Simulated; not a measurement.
# V_O-Pb_Li (−1) in a 81-atom cell of Li2O (Fm-3m), part 2 of 2

Wanted: the geometry of V_O-Pb_Li at charge −1 in Li2O (Fm-3m), and the states that it brings. We take a cell of 81 host atoms with 1 site emptied and Pb put on another atom's site.

Plane-wave PAW DFT, PBEsol; relaxation and single points of a defect supercell at fixed charge in a uniform background.

So far: Starting point; Relaxing the atoms, PBEsol.

### 2. Relaxing the atoms, PBEsol (continued)

Level of this step: plane-wave PAW DFT, PBEsol; relaxation of all atoms of a defect supercell at fixed charge in a uniform background; PAW set soft_1.

Step by step:

```csv
step,energy less that of the first step (eV),largest force component (eV/Å)
1,0.0000,5.5142
2,-4.5491,2.5962
3,-6.3321,1.1510
4,-7.0918,0.5802
5,-7.2925,0.3821
6,-7.5080,0.4046
7,-7.5538,0.1331
8,-7.5051,0.4332
9,-7.5696,0.0751
10,-7.5745,0.0410
11,-7.5777,0.0443
12,-7.5829,0.0536
13,-7.5559,0.2985
14,-7.5942,0.0698
15,-7.6057,0.0552
16,-7.6079,0.0311
17,-7.6085,0.0137
```

Relaxation steps 8, 13 were tried and not accepted.

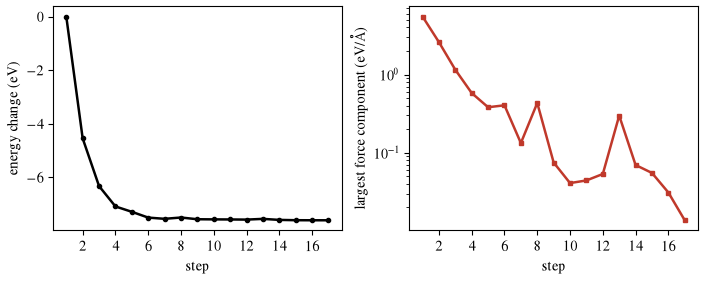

Energy and largest force along the relaxation.

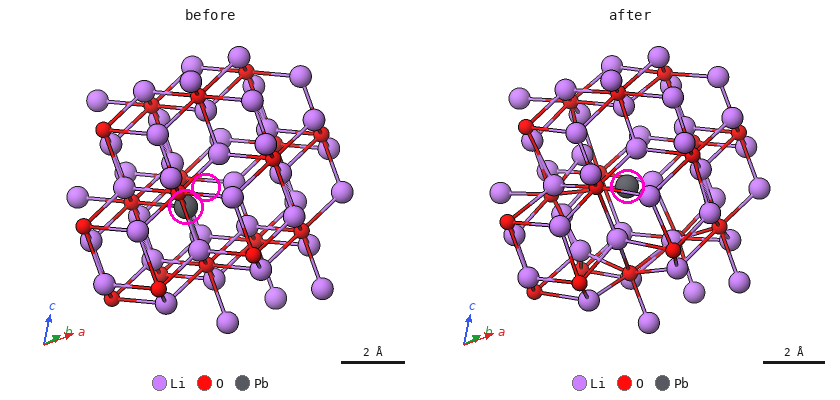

Before and after: the atoms that start within 5 Å of the centre. Pb31, which moves most, is ringed if it is among them. A ring with no atom in it marks the empty centre.

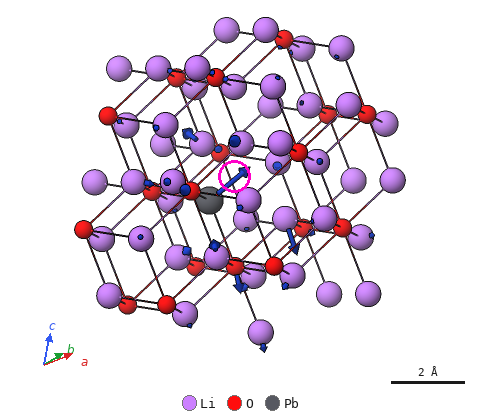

Displacements in the relaxation from the typed sites near the centre, exaggerated, the mean shift taken out; the longest in the cell stands for 1.04 Å. A ring marks the centre wherever it is empty.

The atoms that moved most (Å, from the sites as typed, ahead of the random displacement, the mean shift of all atoms taken out):

```
atom      dx      dy      dz  length
Pb31   0.655   0.442   0.674   1.038
Li68  -0.321  -0.432   0.363   0.649
Li44   0.486  -0.219  -0.205   0.571
 O69  -0.317  -0.275   0.186   0.459
Li62  -0.237   0.221  -0.273   0.424
 O63  -0.220   0.175  -0.264   0.386
Li59   0.361  -0.011  -0.010   0.361
Li41  -0.079   0.269   0.061   0.287
```

The largest force component ends at 0.0137 eV/Å, within the tolerance of 0.02 eV/Å. The energy fell by 7.61 eV, counted from the randomly displaced start.

The atoms nearest to the centre after the run:

| atom | distance (Å) |
| --- | --- |
| Pb31 | 0.188 |
| Li62 | 2.261 |
| Li44 | 2.467 |
| Li68 | 2.479 |
| Li58 | 2.565 |
| O45 | 2.572 |
| Li34 | 2.576 |
| Li59 | 2.632 |
| Li40 | 2.680 |

### 3. Single point

The relaxed structure is kept and the sampling changed to a 2×2×2 shifted mesh. This run also reports how far each state near the gap is spread.

The sampling is now a 2×2×2 shifted mesh.

Input file qm1.point/input.yaml:

```yaml
crystal:
  checkpoint: "../qm1.relax.run"
  host: checkpoint
total_charge: -1
basis:
  ecutwfc: 420
  xc_grid: 2
hamiltonian:
  xc: pbesol
  pseudopotentials: { kind: paw, paw: { folder: soft_1 }, xc_functional: pbe }
kpoints:
  mp_grid: { grid: [2, 2, 2], shift: [0.5, 0.5, 0.5] }
scf:
  occupations: { method: fermi_dirac, width: 0.01 }
  max_iter: 60
output:
  forces: true
  eigenvalues: true
  charged_corrections:
    epsilon: 2.94
    static_epsilon: 7.44
    defect_position: [0.625, 0.291667, 0.625]
  eigenstates: { localisation: true }
  populations: true
  band_densities: [{ bands: [v1, v1] }, { bands: [c1, c1] }]
  write_density: true
  write_potential: true
  volumetric_format: npy
  elf: true
checkpoint:
  read: "../qm1.relax.run"
  write: "../qm1.point.run"
  compress: false
  write_wavefunctions: false
  write_every: 100000
```

Run with:

```bash
dft run input.yaml --threads 4 --pin off --max-ram 7536MiB --backend cpu --events-out ev --progress --plain --runs-dir out
```

Numbers of over 12 decimals in the logs are rounded to 6 here.

What it wrote:

```text
[...]
crystal.checkpoint: the structure is that of <dir>, a `relax` run, at its step 17: its result, under pbesol at a charge of -1 e; 80 atoms read, 0 with a starting moment; crystal.structure_sha256 for this input is
[...]
Crystal: 80 atoms, lattice volume = 647.690 Å³
Basis set: ecut = 420 eV, 12627 PW (Γ), exchange–correlation on 144×144×144 points (8 copies of the dense FFT grid, shifted against one another)
Bands: 245, of which v1, the nominal top of the filled ones, is band 165 counted from 1 (164 counted from 0)
Symmetry: 1 space group operations
[...]
k-points: 4 of 8 (time reversal used)
[...]
Stability of the state it starts from, as read at its close in the unpolarized treatment: not read negative (Ritz values of 1 − χ₀K, real part plus size of imaginary part, from 1.1 to 1.7, by its mixing steps under no symmetry)
[...]
iter 1 solved again at ethr=3.09e-5 eV; its pass at ethr=3.10e-3 eV (dr2=1.02e-1 eV) is discarded
[...]
SCF iter   7: F=-37164.097270 eV  HF=-37164.097270 eV  |F-HF|=4.83e-8  |Δ(HF+E_count)|=   5.58e-7  Δρ=2.86e-6  dr2=9.04e-8  ethr=3.03e-11  ⟨swp⟩=22.5  Hψ=8960  notcnv=0
SCF 1 converged in 7 iterations: F = -37164.097270 eV  dr2 = 9.04e-8
[...]
SCF converged after 7 iterations
Free energy (F): -37164.097270 eV
[...]
Internal energy: -37164.097268 eV  (E = F + TS)
E sigma→0 (E₀):  -37164.097269 eV
Entropy (-TS):   -0.000002 eV (-0.000 meV/atom)
Fermi energy:    6.761513 eV
[...]
--- Forces (eV/Å), atoms counted from 1 ---
  atom   1  Li     0.00731861    -0.03138471     0.01838514
  atom   2  Li    -0.01658077     0.00740714    -0.01917289
  [... 28 atoms left out ...]
  atom  31  Pb     0.07195059     0.18701353     0.04960639
  [... 2 atoms left out ...]
  atom  34  Li     0.02097521    -0.03659931    -0.03187204
  [... 5 atoms left out ...]
  atom  40  Li     0.03621333    -0.00448887     0.00914618
  atom  41  Li    -0.01173498    -0.05257971    -0.01495248
  [... 2 atoms left out ...]
  atom  44  Li    -0.01865619     0.04777043    -0.01962617
  atom  45  O     -0.10801059    -0.03487632     0.05129460
  [... 12 atoms left out ...]
  atom  58  Li    -0.04250397    -0.04767125    -0.00991379
  atom  59  Li    -0.02110769     0.01554158     0.02947769
  [... 2 atoms left out ...]
  atom  62  Li    -0.03695361     0.01878156    -0.02120527
  [... 5 atoms left out ...]
  atom  68  Li    -0.06262201     0.02713518    -0.01473707
  [... 12 atoms left out ...]
  max |Σ_I F_I| component: 5.01e-5 eV/Å
--- Charged-cell corrections in eV (Makov–Payne, q = -1.000 e, ε = 2.940 of the electrons, 7.440 with the ions) ---
[...]
E_corr1          = +0.817507  (monopole, q²α_M/2εL)
  F Makov-Payne    = n/a  (the rows are of the electrons' constant alone; dft place-levels tells what screens the charge)
[...]
--- Band table (eV) ---
[...]
[... further k-points left out ...]
--- Löwdin populations: 80 sites ---
  site symbol       q [e]
     0     Li      2.2853
     1     Li      2.2837
  [... 28 atoms left out ...]
    30     Pb     15.2569
  [... 2 atoms left out ...]
    33     Li      2.3282
  [... 5 atoms left out ...]
    39     Li      2.3141
    40     Li      2.2823
  [... 2 atoms left out ...]
    43     Li      2.2768
    44      O      7.1589
  [... 12 atoms left out ...]
    57     Li      2.2834
    58     Li      2.2923
  [... 2 atoms left out ...]
    61     Li      2.3057
  [... 5 atoms left out ...]
    67     Li      2.2838
  [... 12 atoms left out ...]
  spilling = 0.013367 (of n_electrons = 330.000000)
--- Band densities, each state counted as filled ---
  window                                       electrons  max residual (eV)  cut levels
  bands: [v1, v1]                               2.000000             2.7e-9           0
  bands: [c1, c1]                               2.000000             4.5e-4           0
```

Run time: 52 s. Hardware: 4 threads of Arm Neoverse V2, shared host; peak memory 3.1 GiB.

In the SCF lines HF is the Harris–Foulkes energy and dr2 the Hartree energy of the density residual, in eV; the loop may stop once dr2 is under the threshold and the program's other checks hold. Hψ counts applications of the Hamiltonian.

Under PBEsol at a 2×2×2 shifted mesh the largest force component on this structure is 0.19 eV/Å, so it isn't at rest in these settings.

From eigenstates.tsv, first k-point; energies on the run's zero. The participation number counts the atoms that a state is spread over, of 80; bands count from 0.

```
spin  band  energy (eV)  occupation  participation  largest share on  share
both   159        3.201        2.00           15.2               O63   0.18
both   160        3.221        2.00           12.8               O69   0.22
both   161        3.282        2.00           12.2               O69   0.23
both   162        3.408        2.00            7.7               O69   0.25
both   163        6.542        2.00            9.7              Pb31   0.25
both   164        6.650        2.00            8.7              Pb31   0.29
both   165        6.961        0.00            9.2              Pb31   0.27
both   166        8.782        0.00           68.3              Li32   0.02
both   167        8.942        0.00           70.2              Li58   0.03
both   168        8.976        0.00           72.5              Li68   0.03
both   169        9.127        0.00           53.0              Li59   0.06
```

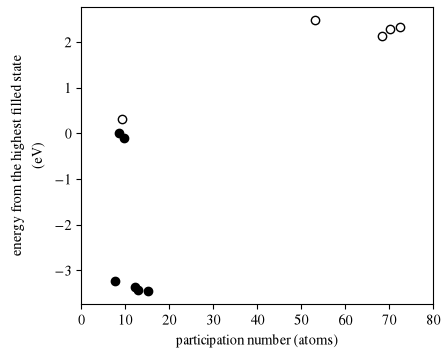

States next to the filling edge at the first k-point: energy against spread. Filled marks are occupied, open marks empty.

Under PBEsol at the first k-point of a 2×2×2 shifted mesh, the highest filled state is spread over 9 of 80 atoms, and the lowest empty one, 0.31 eV above it, is spread over 9 of 80 atoms.

Valence electrons by atom (Löwdin), nearest atoms first, with the excess over far atoms of the same element, which can also hold differences between inequivalent host sites (the log counts sites from 0):

| atom | distance from the centre (Å) | electrons | excess |
| --- | --- | --- | --- |
| Pb31 | 0.19 | 15.257 | - |
| Li62 | 2.26 | 2.306 | 0.022 |
| Li44 | 2.47 | 2.277 | -0.007 |
| Li68 | 2.48 | 2.284 | 0.000 |
| Li58 | 2.57 | 2.283 | 0.000 |
| O45 | 2.57 | 7.159 | -0.117 |
| Li34 | 2.58 | 2.328 | 0.045 |
| Li59 | 2.63 | 2.292 | 0.009 |

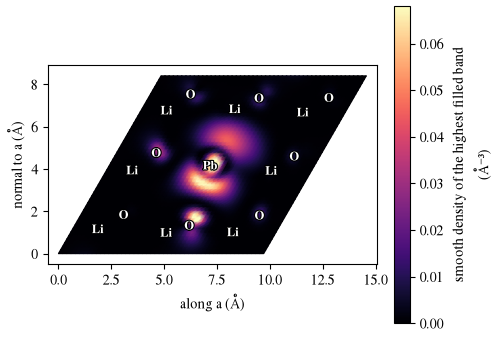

Smooth density of the highest filled band in the ac plane at fractional y = 0.292, through the centre, with atoms of Li and O and Pb within 0.45 Å of it.

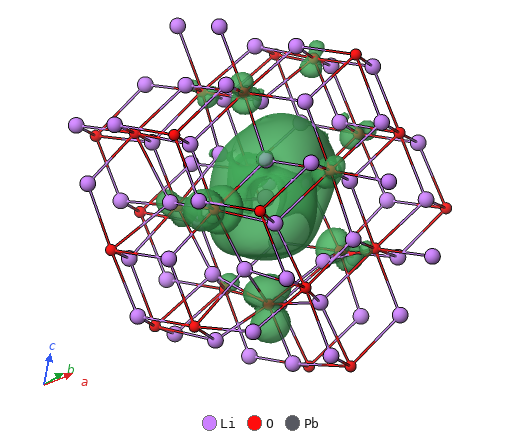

Surface of smooth density of the highest filled band = 0.016 Å⁻³, which holds about 70 % of the integral of its size. Atoms within 5.5 Å of the centre are drawn.

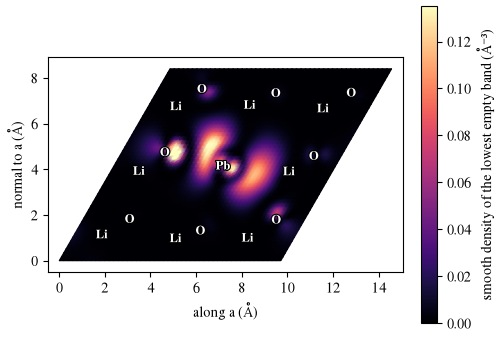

Smooth density of the lowest empty band in the ac plane at fractional y = 0.292, through the centre, with atoms of Li and O and Pb within 0.45 Å of it.

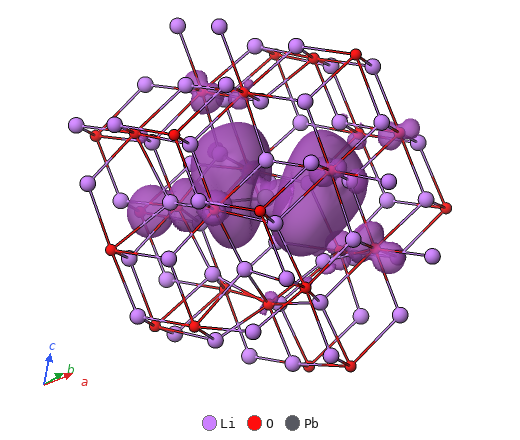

Surface of smooth density of the lowest empty band = 0.016 Å⁻³, which holds about 70 % of the integral of its size. Atoms within 5.5 Å of the centre are drawn.

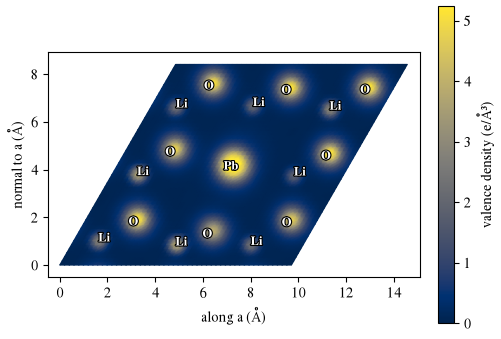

Valence density in the ac plane at fractional y = 0.292, through the centre, with atoms of Li and O and Pb within 0.45 Å of it. It is the smooth field of the valence electrons, not physical close to the nuclei.

### 4. What came out

| Quantity | Value |
| --- | --- |
| charge | −1 |
| total moment | none, the run has no spin polarisation |
| energy over the lowest state of this charge, uncorrected | 0.30 eV |
| energy gained in the first finished relaxation of this state as set up | 7.61 eV, from the randomly displaced start |
| largest displacement from the ideal sites | 1.04 Å |
| atoms nearest to the centre | Pb 0.19, Li 2.26, Li 2.47, Li 2.48, Li 2.57, O 2.57, Li 2.58, Li 2.63 Å |
| highest filled state at the first k-point | spread over 9 of 80 atoms |
| lowest empty state at the first k-point | 0.31 eV above it, spread over 9 of 80 atoms |

What this shows: At charge −1 the cell relaxes by 7.61 eV from its start (a figure that depends in part on that start) in its first finished relaxation; after the last one (PBEsol) atoms stand up to 1.04 Å from the ideal sites; at the first k-point the highest filled state is spread over 9 of 80 atoms and the lowest empty one lies 0.31 eV above it. Another run of this charge, with another spin or start, lies 0.30 eV lower under PBEsol at a 2×2×2 shifted mesh, so this is not the ground state. The energy fell by 7.608 eV from the randomly displaced start; against the sites as typed, Pb31 ends farthest off, by 1.04 Å, once the mean shift is taken out. Keep in mind: PBEsol makes the gap too small and tends to spread out bound carriers; spin–orbit coupling, which can matter with heavy atoms, is left out; force components of up to 0.19 eV/Å remain in a run at the final settings.

[Logs are printed without paths, hosts, clocks, repeated set-up lines and the standing remarks that a program may print on its own settings, such as how far it seeks lower states.]

[Hosts, paths, dates, database ids (printed as entryN), source tags and the programs' standing remarks are cut or masked in the printed files.]

[A defect's name tells the site on which it was built; relaxed atoms can leave that site.]

[For some hosts the program warned that the k-mesh of the response run may be too coarse for force constants and the static dielectric constant; such warnings are not shown here.]
